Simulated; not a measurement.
# How fast states decay through LiCl

Aim: the decay constants that govern tunnelling through LiCl.

Method: PBE DFT, plane waves, PAW files, in the first sound run; inputs show where later runs differ.

## Step 1: Set-up

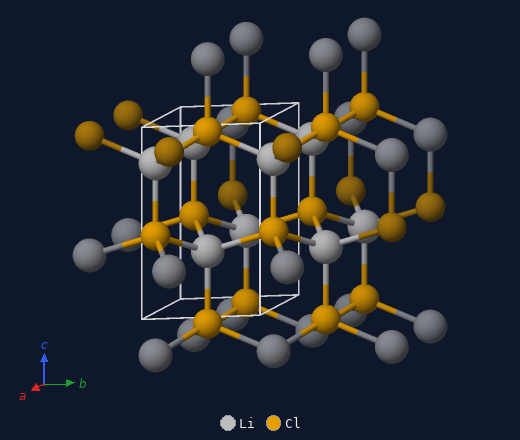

The cell as given, slightly off an axis (lithium light grey, chlorine orange). 2×2×1 cells are drawn. Some periodic images of atoms are drawn too.

Coordinates:

```cif
data_structure
_symmetry_space_group_name_H-M 'P 1'
_symmetry_Int_Tables_number 1
_cell_length_a 3.9249
_cell_length_b 3.9249
_cell_length_c 6.3572
_cell_angle_alpha 90.000
_cell_angle_beta 90.000
_cell_angle_gamma 120.000
_cell_volume 84.81
loop_
_atom_site_label
_atom_site_type_symbol
_atom_site_fract_x
_atom_site_fract_y
_atom_site_fract_z
_atom_site_occupancy
Li1 Li 0.66667 0.33333 0.87602 1
Li2 Li 0.33333 0.66667 0.37602 1
Cl3 Cl 0.66667 0.33333 0.49898 1
Cl4 Cl 0.33333 0.66667 0.99898 1
```

## Step 2: Band edges

The energy window and the wavevectors of the next steps follow from the band edges, so these are searched first, off the mesh as well.

input.yaml reads:

```yaml
crystal:
  lattice:
    - [3.9248822083, 0.0, 0.0]
    - [-1.9624411042, 3.3990476993, 0.0]
    - [0.0, 0.0, 6.357161]
  atoms:
    - { symbol: Li, position: [0.6666666667, 0.3333333333, 0.876017] }
    - { symbol: Li, position: [0.3333333333, 0.6666666667, 0.376017] }
    - { symbol: Cl, position: [0.6666666667, 0.3333333333, 0.498984] }
    - { symbol: Cl, position: [0.3333333333, 0.6666666667, 0.998984] }
kpoints:
  mp_grid: { grid: [7, 7, 4] }
  band_path: { path: [VBM, CBM], npoints: 30 }
scf:
  occupations: { method: fixed }
hamiltonian:
  xc: pbe
output:
  eigenvalues: true
```

On the command line:

```
dft run input.yaml --threads 2 --pin off --max-ram 4096MiB --backend cpu --events-out ev --progress --plain --runs-dir out
```

Numbers of over 12 decimals in the logs are rounded to 6 here.

The log of the run:

```text
Engine: dft, x86_64-unknown-linux-gnu
Pseudopotentials: kind: paw
Pseudopotential: Li, paw, valence charge 3, recommended cutoff 420 eV (normal), Li.paw
Pseudopotential: Cl, paw, valence charge 7, recommended cutoff 420 eV (normal), Cl.paw
Functional definition: PBE
  parameter kappa = 0.804
  parameter beta = 0.066725
  exchange = pbe_x(kappa = kappa, mu = beta*pi^2/3)
  correlation = pbe_c(beta = beta)
Crystal: 4 atoms, lattice volume = 84.810 Å³
Basis set: ecut = 420 eV, 1701 PW (Γ)
Bands: 14, of which v1, the nominal top of the filled ones, is band 10 counted from 1 (9 counted from 0)
Symmetry: 12 space group operations
Space group: P63mc (ITA 186), of the structure as read, at distance tolerance 4.4e-5 Å
k-points: 24 of 196 (time reversal used)
Non-local potential: Li, projectors of the file, l = 0: 3, l = 1: 2, l = 2: 1
Non-local potential: Cl, projectors of the file, l = 0: 2, l = 1: 2, l = 2: 2
PAW form: soft (Blöchl's): semilocal exchange-correlation on the pseudo side does not see the compensation charge
PAW one-centre angular grid: Li, 110 points (default); XC on 64 Gauss nodes
PAW one-centre angular grid: Cl, 110 points (default); XC on 64 Gauss nodes
Initial density: superposition of atomic densities (neutral atoms: chi_scale 0, normalization atom), corrected by the library's trained network
Initial wavefunctions: pseudopotential atomic-orbital guess
Functional: x = pbe(κ = 0.804, μ = 0.219515), c = pbe(β = 0.066725)
SCF iter   1: F=—  HF=-2575.770496 eV  |F-HF|=—  |Δ(HF+E_count)|=         —  Δρ=3.16e-4  dr2=5.01e-5  ethr=1.77e-3  ⟨swp⟩=4.5  Hψ=1630  notcnv=0  defer=44
preconditioner: auto → Resta (q_TF=auto, 2.144 Å⁻¹)  ε∞=2.7  [insulator: Δε(μ)=5.941 eV  Ē_g=12.547 eV  n_scr=22 (ndim 8)  ℏωp=16.1 eV  f_vac=0.050  ε∞_Penn≈2.7]
SCF iter   2: F=—  HF=-2575.769988 eV  |F-HF|=—  |Δ(HF+E_count)|=   5.08e-4  Δρ=2.35e-4  dr2=6.62e-5  ethr=2.51e-7  ⟨swp⟩=2.2  Hψ=824  notcnv=0  defer=48
SCF iter   3: F=—  HF=-2575.769974 eV  |F-HF|=—  |Δ(HF+E_count)|=   1.37e-5  Δρ=1.27e-4  dr2=2.01e-5  ethr=2.51e-7  ⟨swp⟩=2.2  Hψ=526  notcnv=0  defer=48
SCF iter   4: F=—  HF=-2575.769987 eV  |F-HF|=—  |Δ(HF+E_count)|=   1.23e-5  Δρ=6.40e-5  dr2=3.57e-6  ethr=1.01e-7  ⟨swp⟩=2.0  Hψ=576  notcnv=0  defer=48
SCF iter   5: F=—  HF=-2575.769986 eV  |F-HF|=—  |Δ(HF+E_count)|=   3.13e-7  Δρ=2.69e-5  dr2=6.62e-7  ethr=1.78e-8  ⟨swp⟩=2.7  Hψ=463  notcnv=0  defer=48
SCF iter   6: F=-2575.769986 eV  HF=-2575.769986 eV  |F-HF|=3.77e-8  |Δ(HF+E_count)|=   1.44e-7  Δρ=7.35e-6  dr2=5.08e-8  ethr=5.00e-10  ⟨swp⟩=5.5  Hψ=1704  notcnv=0
SCF 1 converged in 6 iterations: F = -2575.769986 eV  dr2 = 5.08e-8
  greatest PAW one-centre occupation: 1.000 electrons in one spin orbital (limit 2), on the Li atom at site 1 (counted from 0), in its partial waves of l = 0
NSCF: frozen V_eff on 28 k-points
NSCF: frozen V_eff on 28 k-points
[...]
SCF converged after 6 iterations
Free energy (F): -2575.769986 eV
Harris-Foulkes:  -2575.769986 eV  (|F-HF|=3.77e-8)
Internal energy: -2575.769986 eV  (E = F + TS)
E sigma→0 (E₀):  -2575.769986 eV
Fermi energy:    -0.448627 eV
--- Per-component energies (eV) ---
  E_band       = -240.571058
  E_kinetic    = 366.986895
  E_local      = -808.786905  (includes V_loc(G=0)·N_el)
  E_nonlocal   = -9.396572
  E_hartree    = 251.615771
  E_xc         = -236.810866
  E_vxc        = -273.048205  (∫ρ·V_xc dr)
  E_paw        = -1360.954244  (= ΣΔE_a)
  E_vpaw       = -19.553467  (= ΣTr[D̂ρ^β])
  E_aug_tail   = 0.000202  (compensation charges beyond the density's cutoff)
  E_ewald      = -778.424267
  E_smearing   = -0.000000  (= −TS)
  E_closure    = 0.000000  (closes the sum)
  Σ components = -2575.769986   (vs F -2575.769986, Δ=0.00e0)
--- Band table (eV; the first three rows and the last of 24) ---
  k-point 0: bands = [... 6 lower, -0.7680, -0.4674, -0.4674, -0.4486, 5.4867, 7.7068, 9.5109, 9.5109]
  k-point 1: bands = [... 6 lower, -0.7254, -0.7254, -0.5129, -0.5129, 5.8978, 7.4811, 9.5265, 9.5265]
  k-point 2: bands = [... 6 lower, -0.6206, -0.6206, -0.6206, -0.6206, 6.7735, 6.7735, 9.6949, 9.6949]
  k-point 23: bands = [... 6 lower, -1.6038, -1.6038, -0.8510, -0.8510, 7.8540, 7.8540, 8.8015, 8.8015]
```

Elapsed: 14 s, on 2 threads of AMD EPYC 7R43, shared host; peak memory 0.37 GiB; 14 s of CPU time.

This step gave:

```yaml
free_energy: -2575.7700 eV
fermi_energy: -0.4486 eV
gap_on_the_k_mesh: 5.935 eV
gap_on_path: 5.935 eV, by band count; negative where bands overlap
direct_gap_on_path: 5.935 eV
edge_places_on_path: 0, 0 1/A along the path
```

Levels at VBM (eV): -1.95, -0.32, -0.32, -0.02, -0.02, 0.00, 5.94.

The searched edges give 5.94 eV, as on the mesh.

## Step 3: Complex bands, plane (100), k-mesh 7×4×7

This step: PBE DFT, plane waves, PAW files; complex bands by layer matching along the plane's normal.

The same crystal is laid in a cell whose first two vectors span the (100) plane (indices of the standard conventional cell, whose axes can be ordered otherwise than in the bulk input). At fixed energy and wavevector in the plane the solver finds all kz, real and complex. A few wavevectors are listed, (0, 0) and (0.5, 0) in units of the plane's reciprocal vectors; the slowest state needn't be among them.

input.yaml reads:

```yaml
crystal:
  lattice:
    - [3.9248822083, 0.0, 0.0]
    - [0.0, 6.357161, 0.0]
    - [-1.9624411042, 0.0, 3.3990476993]
  atoms:
    - { symbol: Li, position: [0.3333333333, 0.123983, 0.6666666667] }
    - { symbol: Li, position: [0.6666666667, 0.623983, 0.3333333333] }
    - { symbol: Cl, position: [0.3333333333, 0.501016, 0.6666666667] }
    - { symbol: Cl, position: [0.6666666667, 0.001016, 0.3333333333] }
kpoints:
  mp_grid: { grid: [7, 4, 7] }
scf:
  occupations: { method: fixed }
hamiltonian:
  xc: pbe
output:
  eigenvalues: true
  transmission:
    leads: [[0, 0]]
    kpoints: [[0.0, 0.0], [0.5, 0.0]]
    e_range: [-1.0, 6.94]
    de: 0.2
```

The log of the run:

```text
[...]
Crystal: 4 atoms, lattice volume = 84.810 Å³
Basis set: ecut = 420 eV, 1701 PW (Γ)
Bands: 14, of which v1, the nominal top of the filled ones, is band 10 counted from 1 (9 counted from 0)
Symmetry: 12 space group operations
[...]
k-points: 24 of 196 (time reversal used)
[...]
SCF iter   1: F=—  HF=-2575.770497 eV  |F-HF|=—  |Δ(HF+E_count)|=         —  Δρ=3.17e-4  dr2=5.11e-5  ethr=1.77e-3  ⟨swp⟩=4.5  Hψ=1644  notcnv=0  defer=44
[...]
SCF iter   6: F=-2575.769986 eV  HF=-2575.769986 eV  |F-HF|=3.64e-8  |Δ(HF+E_count)|=   1.42e-7  Δρ=7.25e-6  dr2=4.91e-8  ethr=5.00e-10  ⟨swp⟩=5.4  Hψ=1703  notcnv=0
SCF 1 converged in 6 iterations: F = -2575.769986 eV  dr2 = 4.91e-8
[...]
transmission: 5 of 10 steps passed
transmission: 10 of 10 steps passed
SCF converged after 6 iterations
Free energy (F): -2575.769986 eV
[...]
Internal energy: -2575.769986 eV  (E = F + TS)
E sigma→0 (E₀):  -2575.769986 eV
Fermi energy:    -0.448619 eV
[...]
--- Band table (eV; the first three rows and the last of 24) ---
  k-point 0: bands = [... 6 lower, -0.7680, -0.4673, -0.4673, -0.4486, 5.4867, 7.7068, 9.5109, 9.5109]
  k-point 1: bands = [... 6 lower, -0.8785, -0.7834, -0.5133, -0.5043, 5.9363, 8.1330, 9.3577, 9.6221]
  k-point 2: bands = [... 6 lower, -1.3446, -1.0955, -0.6755, -0.6291, 6.8014, 8.3852, 8.5325, 9.9302]
  k-point 23: bands = [... 6 lower, -1.6038, -1.6038, -0.8510, -0.8510, 7.8540, 7.8540, 8.8015, 8.8015]
--- Transmission ---
  basis      : 221 plane waves across, 5 finite elements along
  points     : 2, as listed
  energies   : 40 from -1.000000 to 6.800000 eV about the Fermi level, 0.200000 eV apart; the leads are filled to 2.967659 eV, and channels, transmission and decay are at 3.000000 eV
  crystal 0  : Li2Cl2, at the sites [0, 0], period 3.3990 Å: whole cells are its period
    offset         : up to 0.0000 Å between an atom of the period and one for which it stands
    channels       : 0.000000e0 a spin
    conductance    : none, the energies end too early or step too widely for 300 K: set another output.transmission.e_range or a lower de, or, where they end at an eighth of basis.ecutwfc, a higher one
    slowest decay  : 0.4403 /Å at (0.0000, 0.0000)
```

It took 57 s on 2 threads; peak memory 0.62 GiB.

This step gave:

- level to which the leads are filled: 2.968 eV from the Fermi level
- decay constant at the filling level, zone centre: 0.4403 Å⁻¹
- decay constant at the filling level, slowest listed point: 0.4403 Å⁻¹

K parallel (0, 0); values up to 1.5 1/Å, a degenerate pair printed once or twice; energies at which all values exceed this have no row. The Im kz of the slowest decaying states by energy, zero at the highest filled level on the SCF mesh:

```tsv
energy (eV)	decay 1 (Å⁻¹)	decay 2 (Å⁻¹)	decay 3 (Å⁻¹)	decay 4 (Å⁻¹)
-1.000	0.118	0.363	0.751	1.43
-0.600	0.104	0.543	1.38	-
0.000	0.00328	0.0578	0.174	0.257
0.400	0.256	0.365	0.539	0.772
1.000	0.358	0.459	0.680	1.06
1.400	0.396	0.498	0.729	1.05
2.000	0.428	0.535	0.773	1.04
2.400	0.438	0.551	0.790	0.941
3.000	0.440	0.562	0.802	0.862
3.400	0.433	0.563	0.804	0.824
4.000	0.409	0.555	0.772	0.798
4.400	0.383	0.545	0.738	0.790
5.000	0.321	0.522	0.683	0.772
5.400	0.254	0.501	0.644	0.756
6.000	0.461	0.578	0.712	0.743
6.400	0.427	0.529	0.683	0.726
```

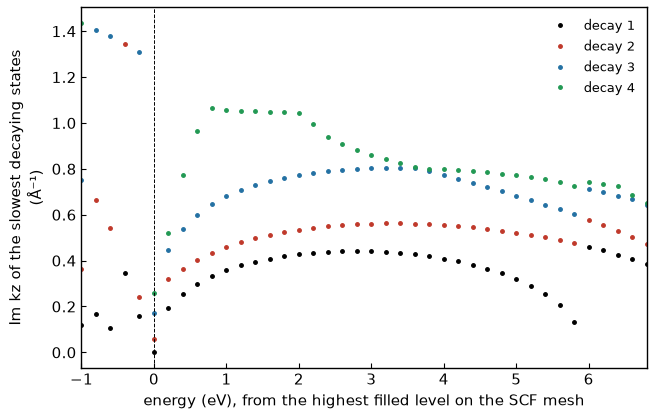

Im kz of the slowest decaying states against energy.

K parallel (0.5, 0); values up to 1.5 1/Å, a degenerate pair printed once or twice; energies at which all values exceed this have no row. Table of Im kz of the slowest decaying states by energy, zero at the highest filled level on the SCF mesh:

```tsv
energy (eV)	decay 1 (Å⁻¹)	decay 2 (Å⁻¹)	decay 3 (Å⁻¹)	decay 4 (Å⁻¹)
-1.000	0.186	0.275	-	-
-0.600	0.293	-	-	-
0.000	0.295	0.474	0.637	-
0.400	0.416	0.526	0.735	-
1.000	0.508	0.573	0.808	-
1.400	0.545	0.590	0.834	-
2.000	0.578	0.603	0.853	-
2.400	0.591	0.605	0.857	-
3.000	0.599	0.853	-	-
3.400	0.595	0.844	-	-
4.000	0.580	0.824	1.47	-
4.400	0.566	0.806	1.43	-
5.000	0.538	0.772	1.37	-
5.400	0.514	0.745	1.33	1.47
6.000	0.468	0.695	1.26	1.41
6.400	0.429	0.655	1.21	1.36
```

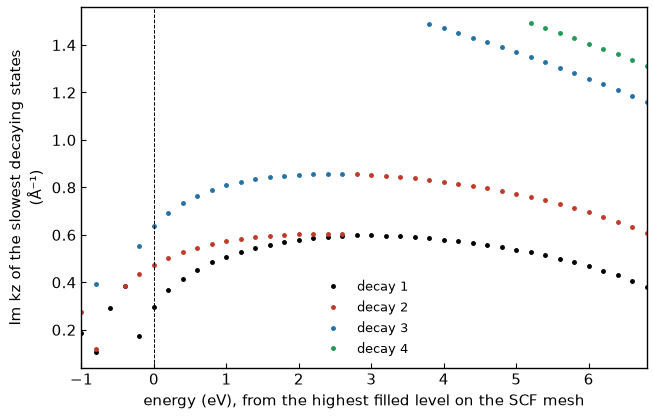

Im kz of the slowest decaying states, plotted against energy.

At the listed wavevectors the last open channel is at -0.20 eV and the next at +6.00 eV on the grid. At +3.00 eV, the grid energy nearest the filling level (the middle of the gap on the SCF mesh), the slowest state at the listed wavevectors decays with κ = 0.440 Å⁻¹, its amplitude falling by e over 2.3 Å. Through 1 nm of this crystal that state's transmission falls by exp(−2 × 0.440 Å⁻¹ × 10 Å) = 1.5e-4.

## Step 4: Decay over the two-dimensional zone

The listed points could miss the slowest state, so one energy near mid-gap is solved on a mesh of 20×10.

input.yaml, as its differences from that of step 3:

```diff
@@ -18,6 +18,2 @@
   eigenvalues: true
-  transmission:
-    leads: [[0, 0]]
-    kpoints: [[0.0, 0.0], [0.5, 0.0]]
-    e_range: [-1.0, 6.94]
-    de: 0.2
+  transmission: { leads: [[0, 0]], kmesh: [20, 10], e_range: [2.97, 2.98], de: 0.05 }
```

The log of the run:

```text
[...]
Crystal: 4 atoms, lattice volume = 84.810 Å³
Basis set: ecut = 420 eV, 1701 PW (Γ)
Bands: 14, of which v1, the nominal top of the filled ones, is band 10 counted from 1 (9 counted from 0)
Symmetry: 12 space group operations
[...]
k-points: 24 of 196 (time reversal used)
[...]
SCF iter   1: F=—  HF=-2575.770497 eV  |F-HF|=—  |Δ(HF+E_count)|=         —  Δρ=3.17e-4  dr2=5.11e-5  ethr=1.77e-3  ⟨swp⟩=4.5  Hψ=1644  notcnv=0  defer=44
[...]
SCF iter   6: F=-2575.769986 eV  HF=-2575.769986 eV  |F-HF|=3.64e-8  |Δ(HF+E_count)|=   1.42e-7  Δρ=7.25e-6  dr2=4.91e-8  ethr=5.00e-10  ⟨swp⟩=5.4  Hψ=1703  notcnv=0
SCF 1 converged in 6 iterations: F = -2575.769986 eV  dr2 = 4.91e-8
[...]
transmission: 40 of 330 steps passed
transmission: 80 of 330 steps passed
[...]
transmission: 330 of 330 steps passed
SCF converged after 6 iterations
Free energy (F): -2575.769986 eV
[...]
Internal energy: -2575.769986 eV  (E = F + TS)
E sigma→0 (E₀):  -2575.769986 eV
Fermi energy:    -0.448619 eV
[...]
--- Band table (eV; the first three rows and the last of 24) ---
  k-point 0: bands = [... 6 lower, -0.7680, -0.4673, -0.4673, -0.4486, 5.4867, 7.7068, 9.5109, 9.5109]
  k-point 1: bands = [... 6 lower, -0.8785, -0.7834, -0.5133, -0.5043, 5.9363, 8.1330, 9.3577, 9.6221]
  k-point 2: bands = [... 6 lower, -1.3446, -1.0955, -0.6755, -0.6291, 6.8014, 8.3852, 8.5325, 9.9302]
  k-point 23: bands = [... 6 lower, -1.6038, -1.6038, -0.8510, -0.8510, 7.8540, 7.8540, 8.8015, 8.8015]
--- Transmission ---
  basis      : 221 plane waves across, 5 finite elements along
  points     : 66, standing for a mesh of 20 x 10
  energies   : 1 from 2.970000 to 2.970000 eV about the Fermi level; the leads are filled to 2.967659 eV, and channels, transmission and decay are at 2.970000 eV
  crystal 0  : Li2Cl2, at the sites [0, 0], period 3.3990 Å: whole cells are its period
[...]
channels       : 0.000000e0 a spin
    conductance    : none, crystal 0 has no channel at the energies, or these end too early or step too widely for 300 K: set another output.transmission.e_range or a lower de, or, where they end at an eighth of basis.ecutwfc, a higher one
    slowest decay  : 0.4405 /Å at (0.0000, 0.0000)
```

Elapsed: 2.3 min, on 2 threads; peak memory 0.59 GiB; 2.9 min of CPU time.

This step gave:

- least decay constant on the mesh: 0.4405 Å⁻¹

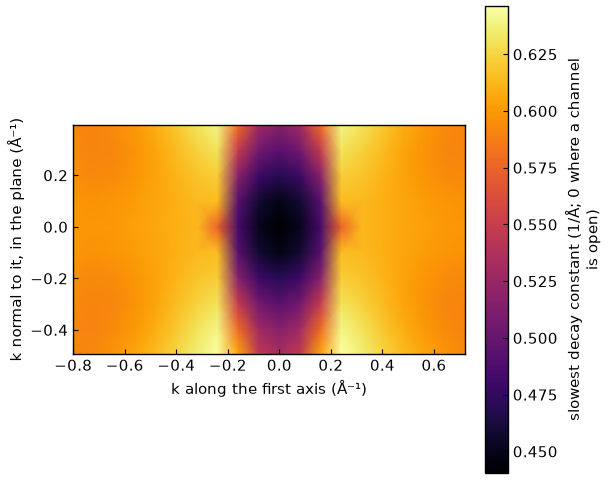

Slowest decay constant (1/Å; 0 where a channel is open) over k1 and k2. At 2.9700 eV from the Fermi level.

The least value on the mesh is 0.441 Å⁻¹ at +2.97 eV. At that energy the listed points give about 0.440 Å⁻¹ by interpolation, so the mesh holds no clearly slower state.

## Step 5: Decaying states in the gap, plane (001), k-mesh 7×7×4

The same for the (001) plane, at (0, 0) and (0.5, 0), to see how the decay depends on direction.

input.yaml reads:

```yaml
crystal:
  lattice:
    - [3.9248822083, 0.0, 0.0]
    - [1.9624411042, 3.3990476993, 0.0]
    - [0.0, 0.0, 6.357161]
  atoms:
    - { symbol: Li, position: [0.3333333333, 0.3333333333, 0.876017] }
    - { symbol: Li, position: [0.6666666667, 0.6666666667, 0.376017] }
    - { symbol: Cl, position: [0.3333333333, 0.3333333333, 0.498984] }
    - { symbol: Cl, position: [0.6666666667, 0.6666666667, 0.998984] }
kpoints:
  mp_grid: { grid: [7, 7, 4] }
scf:
  occupations: { method: fixed }
hamiltonian:
  xc: pbe
output:
  eigenvalues: true
  transmission:
    leads: [[0, 0]]
    kpoints: [[0.0, 0.0], [0.5, 0.0]]
    e_range: [-1.0, 6.94]
    de: 0.16
```

The log of the run:

```text
[...]
Crystal: 4 atoms, lattice volume = 84.810 Å³
Basis set: ecut = 420 eV, 1701 PW (Γ)
Bands: 14, of which v1, the nominal top of the filled ones, is band 10 counted from 1 (9 counted from 0)
Symmetry: 12 space group operations
[...]
k-points: 24 of 196 (time reversal used)
[...]
SCF iter   1: F=—  HF=-2575.770484 eV  |F-HF|=—  |Δ(HF+E_count)|=         —  Δρ=3.12e-4  dr2=4.86e-5  ethr=1.77e-3  ⟨swp⟩=4.5  Hψ=1636  notcnv=0  defer=45
[...]
SCF iter   6: F=-2575.769986 eV  HF=-2575.769986 eV  |F-HF|=3.54e-8  |Δ(HF+E_count)|=   1.33e-7  Δρ=7.14e-6  dr2=4.79e-8  ethr=5.00e-10  ⟨swp⟩=5.4  Hψ=1687  notcnv=0
SCF 1 converged in 6 iterations: F = -2575.769986 eV  dr2 = 4.79e-8
[...]
transmission: 8 of 16 steps passed
transmission: 16 of 16 steps passed
SCF converged after 6 iterations
Free energy (F): -2575.769986 eV
[...]
Internal energy: -2575.769986 eV  (E = F + TS)
E sigma→0 (E₀):  -2575.769986 eV
Fermi energy:    -0.448620 eV
[...]
--- Band table (eV; the first three rows and the last of 24) ---
  k-point 0: bands = [... 6 lower, -0.7679, -0.4673, -0.4673, -0.4486, 5.4867, 7.7068, 9.5109, 9.5109]
  k-point 1: bands = [... 6 lower, -0.7254, -0.7254, -0.5129, -0.5129, 5.8978, 7.4811, 9.5265, 9.5265]
  k-point 2: bands = [... 6 lower, -0.6206, -0.6206, -0.6206, -0.6206, 6.7735, 6.7735, 9.6949, 9.6949]
  k-point 23: bands = [... 6 lower, -1.6038, -1.6038, -0.8510, -0.8510, 7.8540, 7.8540, 8.8015, 8.8015]
--- Transmission ---
  basis      : 121 plane waves across, 8 finite elements along
  points     : 2, as listed
[...]
crystal 0  : Li2Cl2, at the sites [0, 0], period 6.3572 Å: whole cells are its period
[...]
channels       : 0.000000e0 a spin
[...]
slowest decay  : 0.4390 /Å at (0.0000, 0.0000)
```

Wall time 13 s (2 threads); peak memory 0.42 GiB; 20 s of CPU time.

Numbers from this step:

| Property | Result |
| --- | --- |
| decay constant at the filling level, zone centre | 0.4390 Å⁻¹ |
| decay constant at the filling level, slowest listed point | 0.439 Å⁻¹ |

(Part 1 of 2 ends here.)

[Logs are printed without paths, hosts, clocks, repeated set-up lines and the standing remarks that a program may print on its own settings, such as how far it seeks lower states.]

[Hosts, paths, dates, database ids (printed as entryN), source tags and the programs' standing remarks are cut or masked in the printed files.]
